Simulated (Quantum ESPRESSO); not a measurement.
**HfO2 (Fm-3m): what a setting does to the phonons**

Which settings are enough for the phonons of HfO2 (Fm-3m)?

Main program and level: Quantum ESPRESSO 7.5; DFT LDA, scalar-relativistic, plane waves, PseudoDojo norm-conserving pseudopotentials.

## (1) Set-up

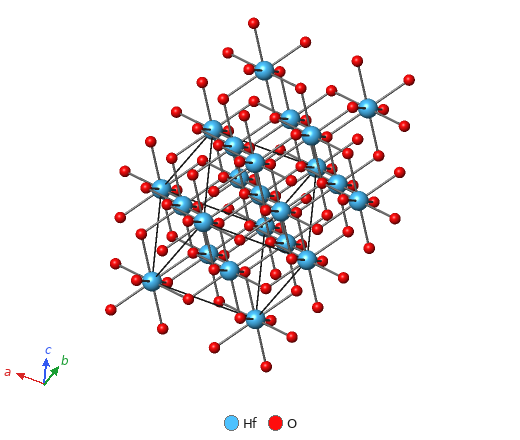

Start, viewed from a free direction; hafnium blue, oxygen red. 1×2×1 cells are drawn. This picture shows the conventional cell, with its axes. Some periodic images of atoms are drawn too.

## (2) A probe with smearing

Before anything dear is run, a loose run with smearing shows whether this is a metal and how far the cell is from rest.

Contents of probe.in:

```
 &control
    calculation='scf',
    prefix='x',
    outdir='./tmp',
    pseudo_dir='./pseudo',
    tprnfor=.true.,
    tstress=.true.,
    verbosity='high',
 /
 &system
    ibrav=2,
    celldm(1)=9.66594913,
    nat=3,
    ntyp=2,
    ecutwfc=92.0,
    occupations='smearing',
    smearing='gaussian',
    degauss=0.01,
 /
 &electrons
    conv_thr=1.0d-07,
    mixing_beta=0.7,
    electron_maxstep=100,
 /
ATOMIC_SPECIES
 Hf    178.4900  Hf.upf
 O      15.9990  O.upf
ATOMIC_POSITIONS crystal
 Hf     0.000000000   0.000000000   0.000000000
 O      0.750000000   0.750000000   0.750000000
 O      0.250000000   0.250000000   0.250000000
K_POINTS automatic
 6 6 6 0 0 0
```

On the command line:

```
> OMP_NUM_THREADS=1 mpirun -n 8 pw.x -nk 8 -in probe.in > probe.out
```

What it wrote:

```text
[banners, grids, parts of the stress and lines that vanish by symmetry left out]
Program PWSCF v.7.5
     bravais-lattice index     =            2
     lattice parameter (alat)  =       9.6659  a.u.
[...]
kinetic-energy cutoff     =      92.0000  Ry
     charge density cutoff     =     368.0000  Ry
     scf convergence threshold =      1.0E-07
[...]
Exchange-correlation= SLA  PW   NOGX NOGC
                           (   1   4   0   0   0   0   0)
[...]
48 Sym. Ops., with inversion, found
[...]
(     0          1          0      )
                  (     0          0          1      )
[...]
(  0.0000000  1.0000000  0.0000000 )
                  (  0.0000000  0.0000000  1.0000000 )
[...]
(     1          0         -1      )
                  (     0          0         -1      )
[...]
(     0          1         -1      )
                  (     0          1          0      )
[...]
( -1.0000000  0.0000000  0.0000000 )
                  (  0.0000000  1.0000000  0.0000000 )
[...]
number of k points=    16  Gaussian smearing, width (Ry)=  0.0100
[...]
End of self-consistent calculation
[...]
the Fermi energy is    13.6937 ev
!    total energy              =    -179.40504946 Ry
[...]
convergence has been achieved in  11 iterations
[...]
atom    1 type  1   force =     0.00000000    0.00000000    0.00000000
     atom    2 type  2   force =     0.00000000    0.00000000   -0.00000000
     atom    3 type  2   force =     0.00000000    0.00000000    0.00000000
[...]
Total force =     0.000000     Total SCF correction =     0.000000
[...]
total   stress  (Ry/bohr**3)                   (kbar)     P=     -220.37
[...]
XML data file, charge density, pseudopotentials, collected wavefunctions

   JOB DONE.
```

It took 3.9 s on 8 MPI ranks of Arm Neoverse V1, shared host; 31 s of CPU time.

Numbers from this step:

```
volume per atom   : 11.15 Å³
pressure          : -22.04 GPa
gap on the k-mesh : 3.559 eV
```

A gap of 3.6 eV opens on this mesh, so the crystal is taken as an insulator; the start stands at -22 GPa.

## (3) Relaxing the cell and atoms

The relaxation runs at a cutoff a fifth above that of the response, since stress converges more slowly with the basis than frequencies do. Forces and stress are brought to rest with tight thresholds.

Contents of relax.in:

```
 &control
    calculation='vc-relax',
    prefix='x',
    outdir='./tmp',
    pseudo_dir='./pseudo',
    tprnfor=.true.,
    tstress=.true.,
    forc_conv_thr=2.0d-05,
    etot_conv_thr=1.0d-07,
    nstep=40,
 /
 &system
    ibrav=2,
    celldm(1)=9.66594913,
    nat=3,
    ntyp=2,
    ecutwfc=110,
    occupations='fixed',
    nbnd=14,
 /
 &electrons
    conv_thr=1.0d-11,
    mixing_beta=0.7,
    electron_maxstep=100,
 /
 &ions
 /
 &cell
    press_conv_thr=0.2,
 /
ATOMIC_SPECIES
 Hf    178.4900  Hf.upf
 O      15.9990  O.upf
ATOMIC_POSITIONS crystal
 Hf     0.000000000   0.000000000   0.000000000
 O      0.750000000   0.750000000   0.750000000
 O      0.250000000   0.250000000   0.250000000
K_POINTS automatic
 8 8 8 0 0 0
```

On the command line:

```
> OMP_NUM_THREADS=1 mpirun -n 8 pw.x -nk 8 -in relax.in > relax.out
```

What it wrote:

```text
[banners, grids, parts of the stress and lines that vanish by symmetry left out]
[banner, memory and clock lines left out]
Program PWSCF v.7.5

[...]
kinetic-energy cutoff     =     110.0000  Ry
     charge density cutoff     =     440.0000  Ry
     scf convergence threshold =      1.0E-11
[...]
energy convergence thresh.=      1.0E-07
     force convergence thresh. =      2.0E-05
     press convergence thresh. =      2.0E-01
     Exchange-correlation= SLA  PW   NOGX NOGC
                           (   1   4   0   0   0   0   0)
[...]
48 Sym. Ops., with inversion, found
[...]
number of k points=    29
[...]
End of self-consistent calculation
[...]
highest occupied, lowest unoccupied level (ev):    11.5133   15.0736
!    total energy              =    -179.40507603 Ry
[...]
convergence has been achieved in  29 iterations
[...]
atom    1 type  1   force =    -0.00000000   -0.00000000    0.00000000
     atom    2 type  2   force =     0.00000000    0.00000000   -0.00000000
     atom    3 type  2   force =     0.00000000    0.00000000    0.00000000
     Total force =     0.000000     Total SCF correction =     0.000000
[...]
total   stress  (Ry/bohr**3)                   (kbar)     P=     -220.17
[...]
number of bfgs steps    =   0
[...]
CELL_PARAMETERS (alat=  9.66594913)
[...]
ATOMIC_POSITIONS (crystal)
Hf               0.0000000000        0.0000000000       -0.0000000000
O                0.7500000000        0.7500000000        0.7500000000
O                0.2500000000        0.2500000000        0.2500000000
[...]
New effective cutoffs (rho, wfc):  474.27  118.71
[...]
End of self-consistent calculation
[...]
highest occupied, lowest unoccupied level (ev):    13.4634   17.3201
!    total energy              =    -179.41992425 Ry
[...]
convergence has been achieved in  10 iterations
[...]
atom    1 type  1   force =    -0.00000000   -0.00000000   -0.00000000
     atom    2 type  2   force =     0.00000000   -0.00000000    0.00000000
     atom    3 type  2   force =    -0.00000000    0.00000000   -0.00000000
     Total force =     0.000000     Total SCF correction =     0.000000
[...]
total   stress  (Ry/bohr**3)                   (kbar)     P=       71.12
[...]
number of bfgs steps    =   1
[...]
CELL_PARAMETERS (alat=  9.66594913)
[...]
ATOMIC_POSITIONS (crystal)
Hf               0.0000000000       -0.0000000000        0.0000000000
[...]
New effective cutoffs (rho, wfc):  465.89  116.61
[...]
End of self-consistent calculation
[...]
highest occupied, lowest unoccupied level (ev):    12.9894   16.7772
!    total energy              =    -179.42101348 Ry
[...]
convergence has been achieved in  10 iterations
[...]
atom    1 type  1   force =     0.00000000    0.00000000   -0.00000000
     atom    2 type  2   force =     0.00000000   -0.00000000    0.00000000
     atom    3 type  2   force =    -0.00000000    0.00000000   -0.00000000
     Total force =     0.000000     Total SCF correction =     0.000000
[...]
total   stress  (Ry/bohr**3)                   (kbar)     P=      -10.51
[...]
number of bfgs steps    =   2
[...]
CELL_PARAMETERS (alat=  9.66594913)
[...]
ATOMIC_POSITIONS (crystal)
[...]
New effective cutoffs (rho, wfc):  466.97  116.88
[...]
End of self-consistent calculation
[...]
highest occupied, lowest unoccupied level (ev):    13.0505   16.8473
!    total energy              =    -179.42104021 Ry
[...]
convergence has been achieved in   8 iterations
[...]
atom    1 type  1   force =    -0.00000000   -0.00000000    0.00000000
     atom    2 type  2   force =    -0.00000000   -0.00000000    0.00000000
     atom    3 type  2   force =     0.00000000    0.00000000    0.00000000
     Total force =     0.000000     Total SCF correction =     0.000000
[...]
total   stress  (Ry/bohr**3)                   (kbar)     P=       -0.39
[...]
number of bfgs steps    =   3
[...]
CELL_PARAMETERS (alat=  9.66594913)
[...]
ATOMIC_POSITIONS (crystal)
[...]
New effective cutoffs (rho, wfc):  467.02  116.89
[...]
End of self-consistent calculation
[...]
highest occupied, lowest unoccupied level (ev):    13.0529   16.8500
!    total energy              =    -179.42104024 Ry
[...]
convergence has been achieved in   6 iterations
[...]
atom    1 type  1   force =     0.00000000   -0.00000000    0.00000000
     atom    2 type  2   force =     0.00000000    0.00000000   -0.00000000
     atom    3 type  2   force =     0.00000000    0.00000000    0.00000000
     Total force =     0.000000     Total SCF correction =     0.000000
[...]
total   stress  (Ry/bohr**3)                   (kbar)     P=        0.00
[...]
bfgs converged in   5 scf cycles and   4 bfgs steps
[...]
End of BFGS Geometry Optimization
     Final enthalpy           =    -179.4210402441 Ry
     File ./tmp/x.bfgs deleted, as requested
[...]
CELL_PARAMETERS (alat=  9.66594913)
[...]
ATOMIC_POSITIONS (crystal)
[...]
O                0.7500000000        0.7500000000        0.7500000000
O                0.2500000000        0.2500000000        0.2500000000
[...]
Final scf calculation at the relaxed structure.
[...]
kinetic-energy cutoff     =     110.0000  Ry
     charge density cutoff     =     440.0000  Ry
     scf convergence threshold =      1.0E-13
[...]
press convergence thresh. =      2.0E-01
     Exchange-correlation= SLA  PW   NOGX NOGC
                           (   1   4   0   0   0   0   0)
[...]
48 Sym. Ops., with inversion, found
[...]
number of k points=    29
[...]
End of self-consistent calculation
[...]
highest occupied, lowest unoccupied level (ev):    13.0529   16.8500
!    total energy              =    -179.42103545 Ry
[...]
convergence has been achieved in  15 iterations
[...]
atom    1 type  1   force =    -0.00000000   -0.00000000    0.00000000
     atom    2 type  2   force =    -0.00000000   -0.00000000    0.00000000
     atom    3 type  2   force =     0.00000000    0.00000000   -0.00000000
     Total force =     0.000000     Total SCF correction =     0.000000
[...]
total   stress  (Ry/bohr**3)                   (kbar)     P=        0.01
[...]
XML data file, charge density, pseudopotentials, collected wavefunctions
```

It took 44 s on 8 MPI ranks; 5.9 min of CPU time.

Step by step:

```
step  energy less that of the first step (eV)  largest force (eV/Å)  pressure (GPa)  volume (Å³)
   1                                   0.0000                0.0000          -22.02        33.46
   2                                  -0.2020                0.0000            7.11        29.84
   3                                  -0.2168                0.0000           -1.05        30.65
   4                                  -0.2172                0.0000           -0.04        30.54
   5                                  -0.2172                0.0000            0.00        30.54
   6                                  -0.2171                0.0000            0.00        30.54
```

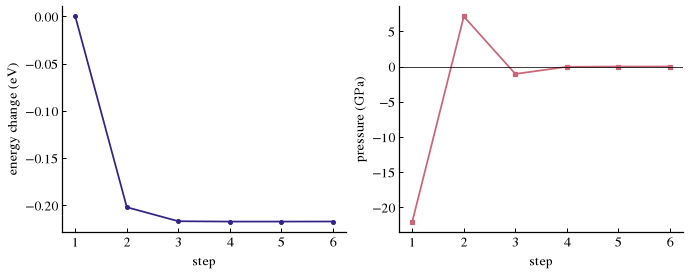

Energy and pressure along the relaxation.

```
conventional cell, symmetrised  before  after  change
                         a (Å)   5.115  4.962  -3.0 %
                         b (Å)   5.115  4.962  -3.0 %
                         c (Å)   5.115  4.962  -3.0 %
              volume (Å³/atom)   11.15  10.18  -8.7 %
```

Final coordinates:

```cif
data_structure
_symmetry_space_group_name_H-M 'P 1'
_symmetry_Int_Tables_number 1
_cell_length_a 3.5085
_cell_length_b 3.5085
_cell_length_c 3.5085
_cell_angle_alpha 60.000
_cell_angle_beta 60.000
_cell_angle_gamma 60.000
_cell_volume 30.54
loop_
_atom_site_label
_atom_site_type_symbol
_atom_site_fract_x
_atom_site_fract_y
_atom_site_fract_z
_atom_site_occupancy
Hf1 Hf 0.00000 0.00000 0.00000 1
O2 O 0.75000 0.75000 0.75000 1
O3 O 0.25000 0.25000 0.25000 1
```

The last row of the table of steps is pw.x's closing run on a basis chosen anew for the final cell, so its energy can jump.

Numbers from this step:

```yaml
volume_per_atom: 10.18 Å³
pressure: 0.001 GPa
gap_on_the_k_mesh: 3.797 eV
```

The volume changes by -8.7 % from the cell with which this run began.

## (4) Ground state

Perturbation theory inherits every error of the wavefunctions, so the threshold is set near the limit of the arithmetic. With a gap, occupations are fixed, which also allows the response to an electric field.

Contents of scf.in:

```
 &control
    calculation='scf',
    prefix='x',
    outdir='./tmp',
    pseudo_dir='./pseudo',
    tprnfor=.true.,
    tstress=.true.,
 /
 &system
    ibrav=2,
    celldm(1)=9.37628227,
    nat=3,
    ntyp=2,
    ecutwfc=92.0,
    occupations='fixed',
    nbnd=14,
 /
 &electrons
    conv_thr=1.0d-12,
    mixing_beta=0.7,
    electron_maxstep=100,
 /
ATOMIC_SPECIES
 Hf    178.4900  Hf.upf
 O      15.9990  O.upf
ATOMIC_POSITIONS crystal
 Hf     0.000000000   0.000000000   0.000000000
 O      0.750000000   0.750000000   0.750000000
 O      0.250000000   0.250000000   0.250000000
K_POINTS automatic
 8 8 8 0 0 0
```

On the command line:

```
> OMP_NUM_THREADS=1 mpirun -n 8 pw.x -nk 8 -in scf.in > scf.out
```

What it wrote:

```text
[banners, grids, parts of the stress and lines that vanish by symmetry left out]
[banner, memory and clock lines left out]
Program PWSCF v.7.5

[...]
kinetic-energy cutoff     =      92.0000  Ry
     charge density cutoff     =     368.0000  Ry
     scf convergence threshold =      1.0E-12
[...]
Exchange-correlation= SLA  PW   NOGX NOGC
                           (   1   4   0   0   0   0   0)
[...]
48 Sym. Ops., with inversion, found
[...]
number of k points=    29
[...]
End of self-consistent calculation
[...]
highest occupied, lowest unoccupied level (ev):    13.0529   16.8501
!    total energy              =    -179.42100938 Ry
[...]
convergence has been achieved in  17 iterations
[...]
atom    1 type  1   force =     0.00000000    0.00000000   -0.00000000
     atom    2 type  2   force =     0.00000000    0.00000000   -0.00000000
     atom    3 type  2   force =    -0.00000000   -0.00000000    0.00000000
     Total force =     0.000000     Total SCF correction =     0.000000
[...]
total   stress  (Ry/bohr**3)                   (kbar)     P=       -0.02
[...]
XML data file, charge density, pseudopotentials, collected wavefunctions
```

Elapsed: 9.5 s, on 8 MPI ranks.

Read from the output:

- pressure: -0.002 GPa

The cell stands at -0.002 GPa, close enough for phonons.

(Continued in part 2 of 4.)

[Host names and launcher messages were left out of these logs when they were recorded.]

[Logs are printed without paths, hosts, clocks, repeated set-up lines and the standing remarks that a program may print on its own settings, such as how far it seeks lower states.]

[Hosts, paths, dates, database ids (printed as entryN), source tags and the programs' standing remarks are cut or masked in the printed files.]
